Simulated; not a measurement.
# Phonon dispersion of Li

Lithium (Li, space group Im3̄m, No. 229); a = 3.434 Å. Frequencies computed with PBE by density-functional perturbation theory on 6 × 6 × 6 wavevectors (a plane-wave cutoff of 420 eV and 24 × 24 × 24 k-points), at the computed lattice constants. Dots mark the points of the path between which the lines are smooth curves.

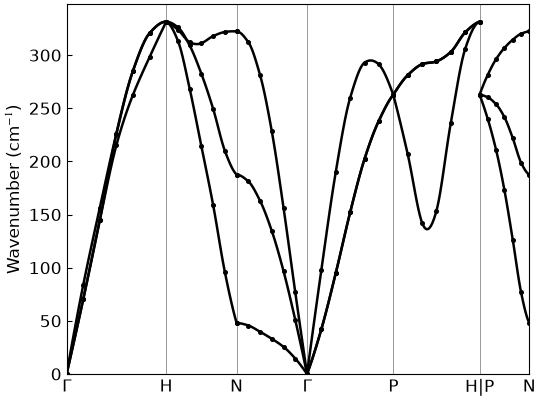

There is one atom in the primitive cell, so all three branches are acoustic. The highest frequency on these lines is 331 cm⁻¹, at H. Along Γ–P, for example, the two lowest branches coincide: they are the transverse acoustic pair, which reaches 263 cm⁻¹ at P.

| point | frequencies (cm⁻¹) |
| --- | --- |
| Γ | 0.0 (3×) |
| H | 331 (3×) |
| N | 48.0, 188, 322 |
| P | 263 (3×) |

Measured cost: 1.8 min on 1 × NVIDIA GB200 (shared by up to 2 runs) with 16 threads of Arm Neoverse V2, shared host (DFPT phonons and electron-phonon coupling, PBE, Li, 1 atom, k-mesh 24×24×24, cutoff 420 eV, q-mesh 6×6×6, dense mesh 40×40×40).
